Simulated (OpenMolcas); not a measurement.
Ce²⁺: multiconfigurational calculation

Ce²⁺. Computed at this level: state-averaged CASSCF, active space 2 electrons in the shell 4f, basis ANO-R1, X2C scalar Hamiltonian, spin-orbit coupling by RASSI with atomic mean-field integrals (OpenMolcas).

## Input
```
&GATEWAY
Coord
1

Ce 0.0 0.0 0.0
Basis=ANO-R1
Group=XYZ
NoMove
AngMom=0.0 0.0 0.0
AMFI
&SEWARD
&RASSCF
FileOrb=start.orb
Symmetry=1
Spin=3
nActEl=2 0 0
Inactive=15 12
Ras2=0 7
CIRoot=21 21 1
SDav=21
CIMx=300
Iter=120 100
PrWF=0.3
OrbListing=Nothing
MaxOrb=0
Atom
>>> COPY $Project.JobIph JOB001
&RASSCF
FileOrb=start.orb
Symmetry=1
Spin=1
nActEl=2 0 0
Inactive=15 12
Ras2=0 7
CIRoot=28 28 1
SDav=28
CIMx=300
Iter=120 100
PrWF=0.3
OrbListing=Nothing
MaxOrb=0
Atom
CIOnly
>>> COPY $Project.JobIph JOB002
&RASSI
NrOfJobIphs=2 21 27
1 2 3 4 5 6 7 8 9 10 11 12 13 14 15 16 17 18 19 20 21
1 2 3 4 5 6 7 8 9 10 11 12 13 14 15 16 17 18 19 20 21 22 23 24 25 26 27
IphNames
JOB001
JOB002
EJob
SpinOrbit
DIPRint=1.0
SOCoupling=1000.0
Subsets=2
MEES
Property=10
'ANGMOM' 1 'ANGMOM' 2 'ANGMOM' 3 'MLTPL  1' 1 'MLTPL  1' 2 'MLTPL  1' 3
'AMFI' 1 'AMFI' 2 'AMFI' 3 'MLTPL  2' 6
SOProperty=3
'ANGMOM' 1 'ANGMOM' 2 'ANGMOM' 3
```

The file start.orb holds starting orbitals from an earlier step. A driver script formed the levels outside the program, from RASSI's spin-orbit matrix and the active-space energies, averaged over the components of each term or state.

Hardware: 1 thread of Arm Neoverse V2, 24 GiB of memory available, shared host.

Run as:
```bash
OMP_NUM_THREADS=1 MOLCAS_MEM=2252 MOLCAS_PROJECT=a pymolcas a.inp > a.log  # once for each step of the input, in one work folder
```

## Output (extracts)
```
--- SEWARD ---
Basis set label: CE.ANO-R...7S5P4D2F.

      Electronic valence basis set:
      ------------------
      Associated Effective Charge  58.000000 au
      Associated Actual Charge     58.000000 au
      Nuclear Model: Finite nucleus - Gaussian distribution
        Gaussian exponent, Xi/bohr**(-2):  1.74167E+08

      Shell  nPrim  nBasis  Cartesian Spherical Contaminant
         s      25       7        X
         p      18       5        X
         d      14       4                 X
         f       9       2                 X
                  Relativistic X2C integrals
                  Atomic mean-field integrals
--- RASSCF ---
Wave function specifications:
      -----------------------------

      Number of closed shell electrons          54
      Number of electrons in active shells       2
      Max number of holes in RAS1 space          0
      Max nr of electrons in RAS3 space          0
      Number of inactive orbitals               27
      Number of active orbitals                  7
      Number of secondary orbitals              22
      Spin quantum number                      1.0
      State symmetry                             1
Orbital specifications:
      -----------------------

      Symmetry species                           1   2
                                                ag  au
      Frozen orbitals                            0   0
      Inactive orbitals                         15  12
      Active orbitals                            0   7
      RAS1 orbitals                              0   0
      RAS2 orbitals                              0   7
      RAS3 orbitals                              0   0
      Secondary orbitals                        12  10
      Deleted orbitals                           0   0
      Number of basis functions                 27  29
      Number of CSFs                            21
      Number of root(s) required                21
      Iter CI   SX   CI       RASSCF       Energy    max ROT     max BLB   max BLB  Level Ln srch  Step   QN
          iter iter root      energy       change     param      element    value   shift minimum  type update
 Nr of preliminary CI iterations:   1
      Total energies have been shifted. Add                -8000.00 au
        1   1    7    0  -855.71471846    0.00E+00   1.37E-01*  15  17 1  1.51E-01*  0.00   0.00    SX    NO
        2   1    7    0  -855.72337494   -8.66E-03* -1.34E-01*  12  25 1 -7.77E-02*  0.00   0.00    SX    NO
        3   1    7    0  -855.73564747   -1.23E-02*  1.02E-01*  15  17 1  6.51E-02*  0.00   0.00    SX    NO
        4   1    7    0  -855.73640138   -7.54E-04* -9.18E-02   12  25 1 -5.16E-02*  0.00   0.00    SX    NO
        5   1    7    0  -855.74068214   -4.28E-03*  3.27E-02   15  17 1  4.43E-02*  0.00   0.57    LS   YES
        6   1    6    0  -855.74599760   -5.32E-03*  3.37E-03   15  17 1  1.12E-02*  0.00   1.21    QN   YES
        7   1    5    0  -855.74620713   -2.10E-04*  3.55E-04   15  17 1  9.77E-04*  0.00   1.09    QN   YES
        8   1    3    0  -855.74620863   -1.50E-06*  1.19E-05   15  16 1 -4.31E-05   0.00   1.02    QN   YES
        9   1    3    0  -855.74620863   -1.49E-09   1.37E-06   15  16 1 -4.34E-06   0.00   1.08    QN   YES
      Convergence after  9 iterations
       10   1    3    0  -855.74620863   -2.36E-11   1.37E-06    1  17 1 -2.97E-07   0.00   1.08    QN   YES
      Natural orbitals and occupation numbers for root  1
      sym 2:   0.021036   0.388555   0.000000   0.590409   0.590409   0.021036   0.388555
      Natural orbitals and occupation numbers for root  2
      sym 2:   0.624447   0.624447   0.047161   0.328392   0.047161  -0.000000   0.328392
      Natural orbitals and occupation numbers for root  3
      sym 2:   0.651349  -0.000000   0.260828   0.260828   0.087823   0.087823   0.651349
::    RASSCF root number  1 Total energy:  -8855.76863162
::    RASSCF root number  2 Total energy:  -8855.76863162
::    RASSCF root number  3 Total energy:  -8855.76863162
::    RASSCF root number  4 Total energy:  -8855.76863162
::    RASSCF root number  5 Total energy:  -8855.76863162
::    RASSCF root number  6 Total energy:  -8855.76863162
::    RASSCF root number  7 Total energy:  -8855.76863162
::    RASSCF root number  8 Total energy:  -8855.76863162
::    RASSCF root number  9 Total energy:  -8855.76863162
::    RASSCF root number 10 Total energy:  -8855.76863162
::    RASSCF root number 11 Total energy:  -8855.76863162
::    RASSCF root number 12 Total energy:  -8855.74620863
::    RASSCF root number 13 Total energy:  -8855.74620863
::    RASSCF root number 14 Total energy:  -8855.74620863
::    RASSCF root number 15 Total energy:  -8855.74620863
::    RASSCF root number 16 Total energy:  -8855.74620863
::    RASSCF root number 17 Total energy:  -8855.74620863
::    RASSCF root number 18 Total energy:  -8855.74620863
::    RASSCF root number 19 Total energy:  -8855.66399099
::    RASSCF root number 20 Total energy:  -8855.66399099
::    RASSCF root number 21 Total energy:  -8855.66399099
--- RASSCF ---
Wave function specifications:
      -----------------------------

      Number of closed shell electrons          54
      Number of electrons in active shells       2
      Max number of holes in RAS1 space          0
      Max nr of electrons in RAS3 space          0
      Number of inactive orbitals               27
      Number of active orbitals                  7
      Number of secondary orbitals              22
      Spin quantum number                      0.0
      State symmetry                             1
Orbital specifications:
      -----------------------

      Symmetry species                           1   2
                                                ag  au
      Frozen orbitals                            0   0
      Inactive orbitals                         15  12
      Active orbitals                            0   7
      RAS1 orbitals                              0   0
      RAS2 orbitals                              0   7
      RAS3 orbitals                              0   0
      Secondary orbitals                        12  10
      Deleted orbitals                           0   0
      Number of basis functions                 27  29
      Number of CSFs                            28
      Number of root(s) required                28
      Iter CI   SX   CI       RASSCF       Energy    max ROT     max BLB   max BLB  Level Ln srch  Step   QN
          iter iter root      energy       change     param      element    value   shift minimum  type update
 Nr of preliminary CI iterations:   1
        1   1    0    0 -8855.69396351    0.00E+00   0.00E+00   19  29 2 -4.41E-03*  0.00   0.00    SX    NO
      Natural orbitals and occupation numbers for root  1
      sym 2:   0.522149   0.396235   0.906176   0.027127   0.023522   0.123382   0.001410
      Natural orbitals and occupation numbers for root  2
      sym 2:   0.803616   0.178796   0.008890   0.749304   0.233523   0.001120   0.024752
      Natural orbitals and occupation numbers for root  3
      sym 2:   0.004740   0.743411   0.038596   0.010684   0.298718   0.138267   0.765584
::    RASSCF root number  1 Total energy:  -8855.74358120
::    RASSCF root number  2 Total energy:  -8855.74358120
::    RASSCF root number  3 Total energy:  -8855.74358120
::    RASSCF root number  4 Total energy:  -8855.74358120
::    RASSCF root number  5 Total energy:  -8855.74358120
::    RASSCF root number  6 Total energy:  -8855.74358120
::    RASSCF root number  7 Total energy:  -8855.74358120
::    RASSCF root number  8 Total energy:  -8855.74358120
::    RASSCF root number  9 Total energy:  -8855.74358120
::    RASSCF root number 10 Total energy:  -8855.68994281
::    RASSCF root number 11 Total energy:  -8855.68994281
::    RASSCF root number 12 Total energy:  -8855.68994281
::    RASSCF root number 13 Total energy:  -8855.68994281
::    RASSCF root number 14 Total energy:  -8855.68994281
::    RASSCF root number 15 Total energy:  -8855.67321579
::    RASSCF root number 16 Total energy:  -8855.67321579
::    RASSCF root number 17 Total energy:  -8855.67321579
::    RASSCF root number 18 Total energy:  -8855.67321579
::    RASSCF root number 19 Total energy:  -8855.67321579
::    RASSCF root number 20 Total energy:  -8855.67321579
::    RASSCF root number 21 Total energy:  -8855.67321579
::    RASSCF root number 22 Total energy:  -8855.67321579
::    RASSCF root number 23 Total energy:  -8855.67321579
::    RASSCF root number 24 Total energy:  -8855.67321579
::    RASSCF root number 25 Total energy:  -8855.67321579
::    RASSCF root number 26 Total energy:  -8855.67321579
::    RASSCF root number 27 Total energy:  -8855.67321579
::    RASSCF root number 28 Total energy:  -8855.53722815
--- RASSI ---
SPIN-FREE ENERGIES:
  (Shifted by EMIN (a.u.) =      -8855.7686316210)

 SF State       Relative EMIN(au)   Rel lowest level(eV)    D:o, cm**(-1)      L_eff

     1             0.0000000000        0.0000000000              0.0000         5.0
     2             0.0000000000        0.0000000000              0.0000         5.0
     3             0.0000000000        0.0000000000              0.0000         5.0
     4             0.0000000000        0.0000000000              0.0000         5.0
     5             0.0000000000        0.0000000000              0.0000         5.0
     6             0.0000000000        0.0000000000              0.0000         5.0
     7             0.0000000000        0.0000000000              0.0000         5.0
     8             0.0000000000        0.0000000000              0.0000         5.0
     9             0.0000000000        0.0000000000              0.0000         5.0
    10             0.0000000000        0.0000000000              0.0000         5.0
    11             0.0000000000        0.0000000000              0.0000         5.0
    12             0.0224229918        0.6101606901           4921.2779         3.0
    13             0.0224229918        0.6101606901           4921.2779         3.0
    14             0.0224229918        0.6101606901           4921.2779         3.0
    15             0.0224229918        0.6101606901           4921.2779         3.0
    16             0.0224229918        0.6101606901           4921.2779         3.0
    17             0.0224229918        0.6101606901           4921.2779         3.0
    18             0.0224229918        0.6101606901           4921.2779         3.0
    22             0.0250504243        0.6816567712           5497.9326         4.0
    23             0.0250504243        0.6816567712           5497.9326         4.0
    24             0.0250504243        0.6816567712           5497.9326         4.0
    25             0.0250504243        0.6816567712           5497.9326         4.0
    26             0.0250504243        0.6816567712           5497.9326         4.0
    27             0.0250504243        0.6816567712           5497.9326         4.0
    28             0.0250504243        0.6816567712           5497.9326         4.0
    29             0.0250504243        0.6816567712           5497.9326         4.0
    30             0.0250504243        0.6816567712           5497.9326         4.0
    31             0.0786888110        2.1412316290          17270.1978         2.0
    32             0.0786888110        2.1412316290          17270.1978         2.0
    33             0.0786888110        2.1412316290          17270.1978         2.0
    34             0.0786888110        2.1412316290          17270.1978         2.0
    35             0.0786888110        2.1412316290          17270.1978         2.0
    36             0.0954158309        2.5963970283          20941.3543         6.0
    37             0.0954158309        2.5963970283          20941.3543         6.0
    38             0.0954158309        2.5963970283          20941.3543         6.0
    39             0.0954158309        2.5963970283          20941.3543         6.0
    40             0.0954158309        2.5963970283          20941.3543         6.0
    41             0.0954158309        2.5963970283          20941.3543         6.0
    42             0.0954158309        2.5963970283          20941.3543         6.0
    43             0.0954158309        2.5963970283          20941.3543         6.0
Eigenvalues of complex Hamiltonian:
   -----------------------------------
  (Shifted by EMIN (a.u.) =      -8855.7686316210)

 SO State       Relative EMIN(au)   Rel lowest level(eV)    D:o, cm**(-1)     J-value

     1            -0.0087788313        0.0000000000              0.0000         3.3
     2            -0.0087788313        0.0000000000              0.0000         2.8
     3            -0.0087788313        0.0000000000              0.0000         3.3
     4            -0.0087788313        0.0000000000              0.0000         2.8
     5            -0.0087788313        0.0000000000              0.0000         3.6
     6            -0.0087788313        0.0000000000              0.0000         3.3
     7            -0.0087788313        0.0000000000              0.0000         3.4
     8            -0.0087788313        0.0000000000              0.0000         3.2
     9            -0.0087788313        0.0000000000              0.0000         2.9
    10            -0.0013421290        0.2023629775           1632.1675         4.4
    11            -0.0013421290        0.2023629775           1632.1675         4.1
    12            -0.0013421290        0.2023629775           1632.1675         4.6
    13            -0.0013421290        0.2023629775           1632.1675         4.3
    14            -0.0013421290        0.2023629775           1632.1675         4.2
    15            -0.0013421290        0.2023629775           1632.1675         3.6
    16            -0.0013421290        0.2023629775           1632.1675         4.0
    17            -0.0013421290        0.2023629775           1632.1675         3.7
    18            -0.0013421290        0.2023629775           1632.1675         4.2
    19            -0.0013421290        0.2023629775           1632.1675         3.2
    20            -0.0013421290        0.2023629775           1632.1675         3.5
    21             0.0065889717        0.4181792235           3372.8429         5.3
    22             0.0065889717        0.4181792235           3372.8429         5.4
    23             0.0065889717        0.4181792235           3372.8429         5.3
    24             0.0065889717        0.4181792235           3372.8429         5.3
    25             0.0065889717        0.4181792235           3372.8429         3.8
    26             0.0065889717        0.4181792235           3372.8429         4.6
    27             0.0065889717        0.4181792235           3372.8429         4.5
    28             0.0065889717        0.4181792235           3372.8429         4.6
    29             0.0065889717        0.4181792235           3372.8429         5.0
    30             0.0065889717        0.4181792235           3372.8429         4.7
    31             0.0065889717        0.4181792235           3372.8429         5.0
    32             0.0065889717        0.4181792235           3372.8429         4.4
    33             0.0065889717        0.4181792235           3372.8429         4.4
    34             0.0163568588        0.6839769723           5516.6463         1.6
    35             0.0163568588        0.6839769723           5516.6463         1.5
    36             0.0163568588        0.6839769723           5516.6463         1.5
    37             0.0163568588        0.6839769723           5516.6463         1.5
    38             0.0163568588        0.6839769723           5516.6463         1.8
    39             0.0210150960        0.8107340641           6539.0112         3.1
    40             0.0210150960        0.8107340641           6539.0112         3.2
    41             0.0210150960        0.8107340641           6539.0112         3.2
Weights of the five most important spin-orbit-free states for each spin-orbit state.

 SO State  Total energy (au)           Spin-free states, spin, and weights
 -------------------------------------------------------------------------------------------------------
    1        -0.008779       7 1.0  0.1794    5 1.0  0.1297   10 1.0  0.1059    1 1.0  0.0858    4 1.0  0.0806
    2        -0.008779       1 1.0  0.1788    9 1.0  0.1597    2 1.0  0.1437    6 1.0  0.1109    4 1.0  0.0965
    3        -0.008779       9 1.0  0.1599    6 1.0  0.1455    4 1.0  0.1059   10 1.0  0.1007    7 1.0  0.0976
    4        -0.008779       2 1.0  0.2709    6 1.0  0.1156    3 1.0  0.0988    9 1.0  0.0894    1 1.0  0.0797
    5        -0.008779      11 1.0  0.1838    5 1.0  0.1635   10 1.0  0.1391    8 1.0  0.0996    7 1.0  0.0965
    6        -0.008779       6 1.0  0.1409    9 1.0  0.1217    1 1.0  0.1161    8 1.0  0.1134    3 1.0  0.0895
    7        -0.008779       5 1.0  0.1557    3 1.0  0.1198    4 1.0  0.1164    8 1.0  0.1128   11 1.0  0.1032
    8        -0.008779       8 1.0  0.1633    7 1.0  0.1211    3 1.0  0.1154   11 1.0  0.0963   10 1.0  0.0958
    9        -0.008779      10 1.0  0.1551    3 1.0  0.1471   11 1.0  0.1272    4 1.0  0.1061    2 1.0  0.0915
   10        -0.001342      11 1.0  0.2857    3 1.0  0.1393    7 1.0  0.1082    4 1.0  0.1047    1 1.0  0.1032
   11        -0.001342      11 1.0  0.2548    3 1.0  0.1864    5 1.0  0.0802    7 1.0  0.0753    2 1.0  0.0738
   12        -0.001342      10 1.0  0.5283    5 1.0  0.0724    9 1.0  0.0685    4 1.0  0.0668    3 1.0  0.0636
```

## Spin-orbit levels, grouped by J and assigned

| Configuration | Level | E (cm⁻¹) | LS purity (%) | Landé g |
| --- | --- | --- | --- | --- |
| 4f² | ³H₄ | 0 | 98 | 0.804 |
| 4f² | ³H₅ | 1,632 | 100 | 1.033 |
| 4f² | ³H₆ | 3,373 | 100 | 1.167 |
| 4f² | ³F₂ | 5,517 | 99 | 0.670 |
| 4f² | J = 4 (even, mixed) | 6,539 | 52 | 1.114 |
| 4f² | ³F₃ | 6,553 | 100 | 1.084 |
| 4f² | J = 4 (even, mixed) | 8,777 | 53 | 1.132 |
| 4f² | ¹D₂ | 19,100 | 95 | 1.016 |
| 4f² | ¹I₆ | 22,890 | 100 | 1.000 |
| 4f² | ³P₀ | 24,300 | 100 | – |
| 4f² | ³P₁ | 24,600 | 100 | 1.501 |
| 4f² | ³P₂ | 25,440 | 96 | 1.481 |

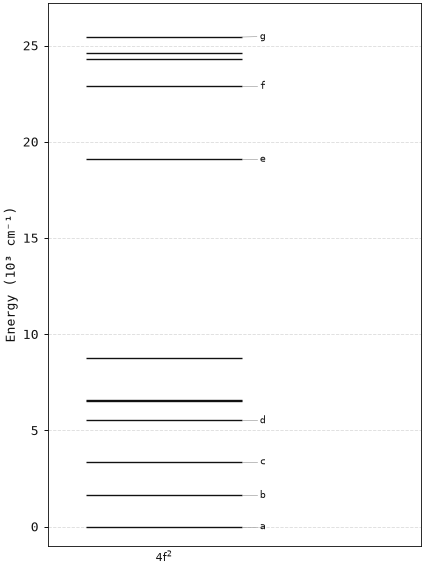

Figure 1. The lowest computed levels of Ce²⁺ (cerium, Z = 58), 7 of them lettered. a: 4f² ³H₄ at 0; b: 4f² ³H₅ at 1,630 cm⁻¹; c: 4f² ³H₆ at 3,370 cm⁻¹; d: 4f² ³F₂ at 5,520 cm⁻¹; e: 4f² ¹D₂ at 19,100 cm⁻¹; f: 4f² ¹I₆ at 22,900 cm⁻¹; g: 4f² ³P₂ at 25,400 cm⁻¹.

## Key numbers

- outcome: converged
- lowest level: 4f² ³H₄
- first excited level: 4f² ³H₅, 1,632 cm⁻¹ (measured: 1,528)
- energy of the lowest spin-free term: −8855.76863 hartree
- energy of the lowest spin-orbit level: −8855.77741 hartree
- largest spread among components of a term: 0.0 cm⁻¹
- wall time: 7.6 s

## Remarks

Against measured levels the run misses widely: 4f2 3P J = 0 comes out at 24,304 cm⁻¹ where 16,072 cm⁻¹ is measured. Without dynamic correlation the splittings between terms come out too large, often by 20 to 50 %. To bear in mind: only configurations of the active space are included; spin-free states above about 51,000 cm⁻¹ are left out of the spin-orbit step.
